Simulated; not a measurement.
# Li2HN (R3m): from the cell to its phonons

The cell of Li2HN (R3m) is at rest. What are its phonons? After the zone centre comes a 3×3×3 q mesh on a 9×9×9 k mesh.

Calculated with an electronic-structure code; DFT LDA, scalar-relativistic, plane waves, PAW; PAW set soft_1.

### 1. The starting structure

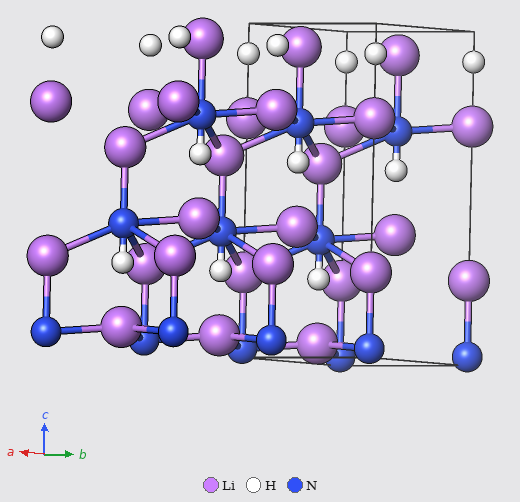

The starting structure, seen from a free direction (lithium purple, hydrogen white, nitrogen blue). 3×1×1 cells are drawn. This picture shows the conventional cell, with its axes. Bonds to atoms that aren't drawn are left out. Some periodic images of atoms are drawn too.

Structure file:

```cif
data_structure
_symmetry_space_group_name_H-M 'R3m:H'
_symmetry_Int_Tables_number 160
_cell_length_a 3.4978
_cell_length_b 3.4978
_cell_length_c 8.7862
_cell_angle_alpha 90.000
_cell_angle_beta 90.000
_cell_angle_gamma 120.000
_cell_volume 93.10
loop_
_atom_site_label
_atom_site_type_symbol
_atom_site_symmetry_multiplicity
_atom_site_Wyckoff_symbol
_atom_site_fract_x
_atom_site_fract_y
_atom_site_fract_z
_atom_site_occupancy
Li1 Li 3 a 0.66667 0.33333 0.04967 1
Li2 Li 3 a 0.00000 0.00000 0.25443 1
H1 H 3 a 0.66667 0.33333 0.24291 1
N1 N 3 a 0.00000 0.00000 0.02666 1
```

### 2. Linear response at the zone centre

The cell comes from relaxations at this level that are not shown. The zone centre comes first: it holds the modes that light can see, as far as symmetry allows. The response to a homogeneous field gives the Born charges and the dielectric tensor, and its change with displacement the Raman tensors.

input.yaml

```yaml
crystal:
  lattice:
    - [1.7489187373, 1.0097387038, 2.928737337]
    - [-1.7489187373, 1.0097387038, 2.928737337]
    - [0.0, -2.0194774076, 2.928737337]
  atoms:
    - { symbol: Li, position: [0.2836657186, 0.2836657186, 0.2836657186] }
    - { symbol: Li, position: [0.7455720293, 0.7455720293, 0.7455720293] }
    - { symbol: H, position: [0.0904238039, 0.0904238039, 0.0904238039] }
    - { symbol: "N", position: [0.9733374482, 0.9733374482, 0.9733374482] }
kpoints:
  mp_grid: { grid: [9, 9, 9] }
hamiltonian:
  xc: lda
  pseudopotentials: { kind: paw, paw: { folder: soft_1 }, xc_functional: pbe }
scf:
  occupations: { method: fixed }
output:
  eigenvalues: true
phonons:
  method: dfpt
  dielectric: true
  rigid_motions: translations
  raman: true
```

Command:

```
$ dft run input.yaml --threads 4 --pin off --max-ram 10240MiB --backend cpu --events-out ev --progress --plain --runs-dir out
```

Numbers of over 12 decimals in the logs are rounded to 6 here.

The log of the run:

```text
Engine: dft, x86_64-unknown-linux-gnu
Pseudopotentials: kind: paw
Pseudopotential: Li, paw, valence charge 3, recommended cutoff 420 eV (normal), soft_1/Li.paw
Pseudopotential: H, paw, valence charge 1, recommended cutoff 420 eV (normal), soft_1/H.paw
Pseudopotential: N, paw, valence charge 5, recommended cutoff 420 eV (normal), soft_1/N.paw
Functional definition: SPW92
  exchange = slater_x
  correlation = pw_c
Crystal: 4 atoms, lattice volume = 31.032 Å³
Basis set: ecut = 420 eV, 609 PW (Γ), exchange–correlation on 48×48×48 points (8 copies of the dense FFT grid, shifted against one another)
Bands: 10, of which v1, the nominal top of the filled ones, is band 6 counted from 1 (5 counted from 0)
Symmetry: 6 space group operations
k-points: 205 of 729 (irreducible under 2 space group operations, time reversal used)
Non-local potential: Li, projectors of the file, l = 0: 3, l = 1: 2, l = 2: 1
Non-local potential: H, projectors of the file, l = 0: 2, l = 1: 1
Non-local potential: N, projectors of the file, l = 0: 2, l = 1: 2, l = 2: 1
PAW form: soft (Blöchl's): semilocal exchange-correlation on the pseudo side does not see the compensation charge
PAW frozen core: N, regenerated for the run's functional, and the local potential with it (the file was generated under x = pbe(κ = 0.804, μ = 0.219515), c = pbe(β = 0.066725))
PAW one-centre angular grid: Li, 110 points (default); XC on 64 Gauss nodes
PAW one-centre angular grid: H, 110 points (default); XC on 64 Gauss nodes
PAW one-centre angular grid: N, 110 points (default); XC on 64 Gauss nodes
Initial density: superposition of atomic densities (chi_scale 0.1, normalization cell, long waves kept (reshape's long-wave potential 0.00 eV rms))
Initial wavefunctions: pseudopotential atomic-orbital guess
Functional: x = slater, c = lda
SCF iter   1: F=—  HF=-795.333309 eV  |F-HF|=—  |Δ(HF+E_count)|=         —  Δρ=7.27e-2  dr2=2.09e0  ethr=3.10e-3  ⟨swp⟩=3.8  Hψ=9856  notcnv=0  defer=403
preconditioner: auto → none  [insulator: Δε(μ)=4.028 eV  Ē_g=13.897 eV  n_scr=8 (ndim 8)  ℏωp=18.9 eV  f_vac=0.000  ε∞_Penn≈2.8]
SCF iter   2: F=—  HF=-794.964286 eV  |F-HF|=—  |Δ(HF+E_count)|=   3.69e-1  Δρ=5.69e-2  dr2=7.13e-1  ethr=3.10e-3  ⟨swp⟩=2.0  Hψ=5200  notcnv=0  defer=130
SCF iter   3: F=—  HF=-794.800851 eV  |F-HF|=—  |Δ(HF+E_count)|=   1.63e-1  Δρ=1.80e-2  dr2=7.44e-2  ethr=3.10e-3  ⟨swp⟩=2.0  Hψ=3308  notcnv=0  defer=377
SCF iter   4: F=—  HF=-794.788083 eV  |F-HF|=—  |Δ(HF+E_count)|=   1.28e-2  Δρ=2.49e-3  dr2=1.56e-3  ethr=6.20e-4  ⟨swp⟩=1.9  Hψ=2478  notcnv=0  defer=366
SCF iter   5: F=—  HF=-794.788033 eV  |F-HF|=—  |Δ(HF+E_count)|=   4.96e-5  Δρ=2.64e-4  dr2=1.11e-5  ethr=1.30e-5  ⟨swp⟩=2.8  Hψ=3171  notcnv=0  defer=410
SCF iter   6: F=—  HF=-794.788038 eV  |F-HF|=—  |Δ(HF+E_count)|=   4.50e-6  Δρ=3.58e-5  dr2=2.74e-7  ethr=9.26e-8  ⟨swp⟩=2.1  Hψ=2538  notcnv=0  defer=22
SCF iter   7: F=—  HF=-794.788038 eV  |F-HF|=—  |Δ(HF+E_count)|=   1.78e-8  Δρ=3.96e-6  dr2=2.24e-9  ethr=2.28e-9  ⟨swp⟩=2.2  Hψ=2604  notcnv=0
SCF iter   8: F=—  HF=-794.788038 eV  |F-HF|=—  |Δ(HF+E_count)|=  4.87e-10  Δρ=7.27e-7  dr2=1.20e-10  ethr=1.00e-12  ⟨swp⟩=7.0  Hψ=10306  notcnv=0
SCF iter   9: F=-794.788038 eV  HF=-794.788038 eV  |F-HF|=5.68e-13  |Δ(HF+E_count)|=  9.89e-12  Δρ=1.03e-7  dr2=1.98e-12  ethr=1.00e-12  ⟨swp⟩=5.1  Hψ=7180  notcnv=0
SCF 1 converged in 9 iterations: F = -794.788038 eV  dr2 = 1.98e-12
  greatest PAW one-centre occupation: 1.000 electrons in one spin orbital (limit 2), on the Li atom at site 0 (counted from 0), in its partial waves of l = 0
NSCF: frozen V_eff on 10 k-points
DFPT response loops at Γ: preconditioner auto → none (the input reference at scf.mixing.eps_inf says where Resta's filter doesn't serve); β = 0.50; Broyden in place of MSR1
── the response to a field inside a basis, on 10×10×10 k-points: an SCF that follows is theirs, and a resumed run solves both again ──
Bands: 7, of which v1, the nominal top of the filled ones, is band 6 counted from 1 (5 counted from 0)
k-points: 110 of 1000 (time reversal used)
Initial density: handed on by an earlier stage of this run
Initial wavefunctions: pseudopotential atomic-orbital guess (no wavefunctions were taken with the density)
Eigensolver: Dense (110 Hₖ)
SCF iter   1: F=—  HF=-794.790452 eV  |F-HF|=—  |Δ(HF+E_count)|=         —  Δρ=4.24e-4  dr2=7.45e-6  ethr=1.00e-1
preconditioner: auto → none  [insulator: Δε(μ)=2.947 eV  Ē_g=9.749 eV  n_scr=8 (ndim 8)  ℏωp=18.9 eV  f_vac=0.000  ε∞_Penn≈4.7]
SCF iter   2: F=—  HF=-794.790454 eV  |F-HF|=—  |Δ(HF+E_count)|=   1.82e-6  Δρ=2.10e-4  dr2=2.64e-6  ethr=6.21e-8
SCF iter   3: F=—  HF=-794.790455 eV  |F-HF|=—  |Δ(HF+E_count)|=   8.33e-7  Δρ=8.92e-5  dr2=1.04e-6  ethr=2.20e-8
SCF iter   4: F=—  HF=-794.790455 eV  |F-HF|=—  |Δ(HF+E_count)|=   1.24e-7  Δρ=6.37e-6  dr2=3.44e-9  ethr=8.70e-9
SCF iter   5: F=-794.790455 eV  HF=-794.790455 eV  |F-HF|=1.46e-11  |Δ(HF+E_count)|=  4.35e-10  Δρ=6.35e-7  dr2=5.28e-11  ethr=2.87e-11
SCF 1 converged in 5 iterations: F = -794.790455 eV  dr2 = 5.28e-11
DFPT response loops at Γ: mixed as the last ones told, above
DFPT response loops at Γ: mixed as the last ones told, above
SCF converged after 9 iterations
Free energy (F): -794.788038 eV
Harris-Foulkes:  -794.788038 eV  (|F-HF|=5.68e-13)
Internal energy: -794.788038 eV  (E = F + TS)
E sigma→0 (E₀):  -794.788038 eV
Fermi energy:    3.066248 eV
--- Per-component energies (eV) ---
  E_band       = -178.447004
  E_kinetic    = 177.462518
  E_local      = -477.360815  (includes V_loc(G=0)·N_el)
  E_nonlocal   = -1.194016
  E_hartree    = 144.287644
  E_xc         = -86.593821
  E_vxc        = -111.151600  (∫ρ·V_xc dr)
  E_paw        = -162.625741  (= ΣΔE_a)
  E_vpaw       = -54.778719  (= ΣTr[D̂ρ^β])
  E_aug_tail   = 0.000324  (compensation charges beyond the density's cutoff)
  E_ewald      = -388.844174
  E_core_change = 0.080044  (= ΣΔE_core)
  E_smearing   = -0.000000  (= −TS)
  E_closure    = -0.000000  (closes the sum)
  Σ components = -794.788038   (vs F -794.788038, Δ=0.00e0)
--- Band table (eV; the first three rows and the last of 205) ---
  k-point 0: bands = ["-40.4500", "-39.9558", "-11.0744", "-0.1737", "3.0662", "3.0662", "5.9593", "10.0921", "11.6347", "11.6347"]
  k-point 1: bands = ["-40.4465", "-39.9579", "-11.0406", "-0.2744", "2.6156", "2.9855", "6.3031", "10.1062", "11.8328", "11.8987"]
  k-point 2: bands = ["-40.4375", "-39.9632", "-10.9517", "-0.5573", "1.7822", "2.7959", "6.9592", "10.2345", "12.0956", "12.1269"]
  k-point 204: bands = ["-40.4267", "-39.9681", "-10.5453", "-3.0209", "2.3396", "2.4686", "8.9229", "11.0530", "12.0233", "12.0258"]
--- Phonons (Γ-DFPT): 8 representative perturbations + reference, on 205 of 729 k-points (Σ response iterations 25) ---
  k mesh reduced under 2 symmetry operations, with k and −k counted as one. Each operation leaves every solved perturbation unchanged. A smaller set is not considered because the run solves the response to a homogeneous field
  ASR residual: 8.472e-5 → 0.000e0 eV/Å²; symmetrization residual: 6.698e-7 eV/Å²
  ASR residual per site (eV/Å²): 8.68e-6 5.62e-6 1.59e-5 8.47e-5
  Γ frequencies (cm⁻¹): -363.59 -363.59 0.00 0.00 0.00 371.64 440.06 440.06 478.58 551.82 551.82 3448.55
  ε∞ (high-frequency dielectric tensor):
        3.518653     0.000000    -0.000000
        0.000000     3.518653    -0.000000
       -0.000000    -0.000000     3.838491
  softest optical mode at Γ: -363.59 cm⁻¹; the repairs (sum rule, projections) moved no ω² at Γ by more than (2.54 cm⁻¹)²
  Born effective charges Z* (e; rows j = field, columns β = displacement):
    site 0:
         0.75068    0.00000   -0.00000
         0.00000    0.75068   -0.00000
        -0.00000    0.00000    1.04115
    site 1:
         0.87136    0.00000   -0.00000
         0.00000    0.87136   -0.00000
        -0.00000    0.00000    1.02622
    site 2:
         0.25171   -0.00000   -0.00000
         0.00000    0.25171    0.00000
        -0.00000    0.00000   -0.34179
    site 3:
        -1.87374   -0.00000    0.00000
        -0.00000   -1.87374    0.00000
         0.00000   -0.00000   -1.72558
  Z* charge neutrality: 7.615e-4 e pre-enforcement
  solved inside a basis spanned on kpoints, on 10×10×10 k-points: ε∞ is read to err by 9.5e-3, Z* by 6.6e-3 e (field_mesh: kpoints solves on kpoints); Z* is corrected for what the basis lacks
  Raman tensors (in the event stream and the table raman_tensors.tsv): an entry may err by 1.7e-2 Å², one of the second-order susceptibility by 2.7e-2 pm/V (basis, points and sum rule); their sum over the sites missed zero by 2.838e-5 Å² ahead of its enforcement
  optical modes at Γ without the LO–TO term, one row a degenerate level:
      ω (cm⁻¹)  modes    IR ((D/Å)²/amu)  static Raman (Å⁴/amu)  depolarisation
       -363.59      2             9.5352                81.7043           0.750
        371.64      1             6.7821                 7.9416           0.003
        440.06      2            12.2969                13.4551           0.750
        478.58      1             6.7190                 8.1367           0.332
        551.82      2             1.4282                22.9721           0.750
       3448.55      1             1.1815               966.9086           0.206
  optical modes at Γ + LO–TO along q̂ = [1.0000, 0.0000, 0.0000]:
      ω (cm⁻¹)  modes    IR ((D/Å)²/amu)  static Raman (Å⁴/amu)  depolarisation
       -363.59      1             4.7676                40.8522           0.750
       -264.24      1             1.9868                46.9017           0.750
        371.64      1             6.7821                 7.9416           0.003
        440.06      1             6.1485                 6.7275           0.750
        478.58      1             6.7190                 8.1367           0.332
        530.25      1             1.2237                 6.2050           0.750
        551.82      1             0.7141                11.4861           0.750
        617.90      1             8.4197                 7.4815           0.750
       3448.55      1             1.1815               966.9086           0.206
  optical modes at Γ + LO–TO along q̂ = [0.0000, 1.0000, 0.0000]:
      ω (cm⁻¹)  modes    IR ((D/Å)²/amu)  static Raman (Å⁴/amu)  depolarisation
       -363.59      1             4.7676                40.8522           0.750
       -264.24      1             1.9868                46.9017           0.750
        371.64      1             6.7821                 7.9416           0.003
        440.06      1             6.1485                 6.7275           0.750
        478.58      1             6.7190                 8.1367           0.332
        530.25      1             1.2237                 6.2050           0.750
        551.82      1             0.7141                11.4861           0.750
        617.90      1             8.4197                 7.4815           0.750
       3448.55      1             1.1815               966.9086           0.206
  optical modes at Γ + LO–TO along q̂ = [0.0000, 0.0000, 1.0000]:
      ω (cm⁻¹)  modes    IR ((D/Å)²/amu)  static Raman (Å⁴/amu)  depolarisation
       -363.59      2             9.5352                81.7043           0.750
        418.92      1             0.4333                 4.0041           0.547
        440.06      2            12.2969                13.4551           0.750
        551.82      2             1.4282                22.9721           0.750
        657.99      1            13.0176                 0.9233           0.111
       3451.68      1             1.2317              1029.5341           0.208
```

It took 29 s on 4 threads of Intel Xeon Platinum 8375C at 2.90GHz (Ice Lake), shared host; peak memory 0.88 GiB; 1.8 min of CPU time.

This step gave:

```yaml
gap_on_the_k_mesh: 2.893 eV
volume_per_atom: 7.758 Å³
sum_rule_residual_before_enforcement: 8.47e-5 eV/Å²
miss_of_the_charge_sum_rule: 7.62e-4 e
estimated_error_of_the_dielectric_tensor: 0.009454
estimated_error_of_the_born_charges: 0.006637 e
point_group: 3m
highest_optical_mode_at_the_zone_centre_no_lo_to_term: 3449 cm⁻¹
lowest_optical_zone_centre_mode: -363.6 cm⁻¹
mean_high_frequency_dielectric_constant: 3.625
largest_born_charge_third_of_the_trace: -1.824 e
top_of_the_zone_centre_spectrum_with_the_field: 3452 cm⁻¹
```

Without the LO-TO term. Patterns of degenerate modes are one choice out of their space. Modes at Γ, with each element's share of the kinetic energy (negative means imaginary):

```tsv
mode	frequency (cm⁻¹)	symmetry	Li %	H %	N %
1	-363.6	E	14	73	12
2	-363.6	E	14	73	12
3	0.0	acoustic	48	3	48
4	0.0	acoustic	48	3	48
5	0.0	acoustic	48	3	48
6	371.6	A1	76	2	22
7	440.1	E	50	14	36
8	440.1	E	50	14	36
9	478.6	A1	76	1	23
10	551.8	E	88	9	3
11	551.8	E	88	9	3
12	3448.6	A1	0	94	6
```

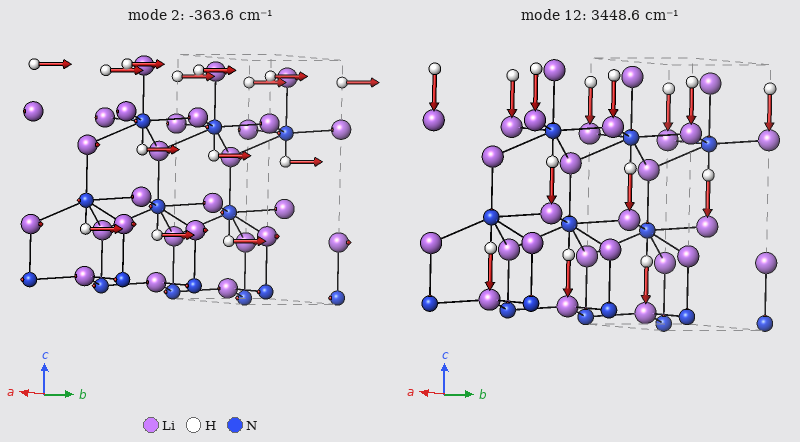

Displacement patterns of modes 2 and 12 at Γ; arrows are exaggerated. Bonds to atoms that aren't drawn are left out. 3×1×1 conventional cells are drawn. Some periodic images of atoms are drawn too.

Optical modes at the zone centre, without and with the macroscopic field of the longitudinal modes; each column is sorted by frequency, so a row need not hold one and the same mode. Modes with and without the field, by row:

```tsv
rank among optical modes	no field (cm⁻¹)	q along (1, 0, 0) (cm⁻¹)	q along (0, 0, 1) (cm⁻¹)
1	-363.6	-363.6	-363.6
2	-363.6	-264.2	-363.6
3	371.6	371.6	418.9
4	440.1	440.1	440.1
5	440.1	478.6	440.1
6	478.6	530.2	551.8
7	551.8	551.8	551.8
8	551.8	617.9	658
9	3449	3449	3452
```

Born charge (rows field, columns displacement) (e), principal values of the symmetric part by kind of site:

```tsv
atom	atoms with these values	low	middle	high	mean
Li1	1	0.75	0.75	1.04	0.85
Li2	1	0.87	0.87	1.03	0.92
H3	1	-0.34	0.25	0.25	0.05
N4	1	-1.87	-1.87	-1.73	-1.82
```

In full for H3:

```
 0.25  0.00  0.00
 0.00  0.25  0.00
 0.00  0.00 -0.34
```

High-frequency dielectric tensor:

```
3.52 0.00 0.00
0.00 3.52 0.00
0.00 0.00 3.84
```

Transverse modes; imaginary modes are left out. Lines of the infrared spectrum (strongest = 100):

```tsv
position (cm⁻¹)	label	relative intensity
372	A1	55
440	E	100
479	A1	55
552	E	12
3449	A1	10
```

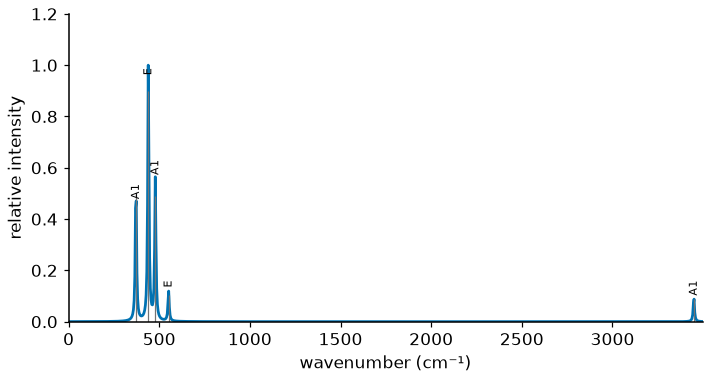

The infrared spectrum, broadened with Lorentzians of width 8 cm⁻¹; bars mark the lines.

Activity x (w_L - w)^4 (n + 1)/w, 532 nm, 300 K; imaginary modes are left out; modes without the macroscopic field alone. Lines of the Raman spectrum (strongest = 100):

```tsv
position (cm⁻¹)	label	relative intensity
372	A1	19
440	E	25
479	A1	14
552	E	32
3449	A1	100
```

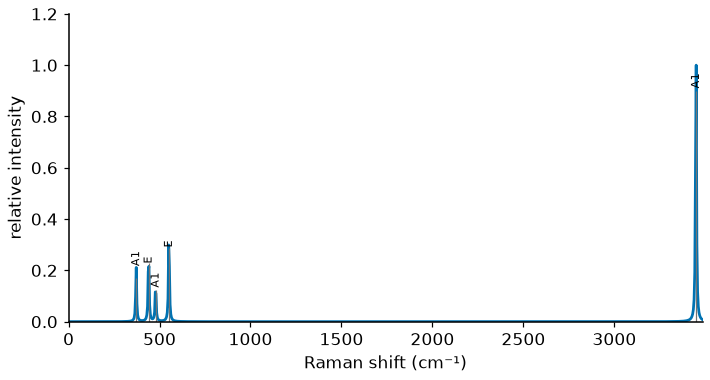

The Raman spectrum, broadened with Lorentzians of width 6 cm⁻¹; bars mark the lines.

Static second-order susceptibility (pm/V), twice the coefficient d of second-harmonic generation. Second order susceptibility, by row:

```tsv
field along	xx	yy	zz	yz	xz	xy
x	0	0	0	0	1.41	0.96
y	0.96	-0.96	0	1.41	0	0
z	1.41	1.41	16.42	0	0	0
```

Before it was imposed, the acoustic sum rule was missed by 8.5e-5 eV/Å² and the charge sum rule by 7.6e-4 e. Small misses are needed for a sound result but don't prove that mesh and cutoff are converged. The lowest optical mode is imaginary, 363.6i cm⁻¹, so the energy falls along it.

(Continued in part 2 of 2.)

[Logs are printed without paths, hosts, clocks, repeated set-up lines and the standing remarks that a program may print on its own settings, such as how far it seeks lower states.]

[Hosts, paths, dates, database ids (printed as entryN), source tags and the programs' standing remarks are cut or masked in the printed files.]
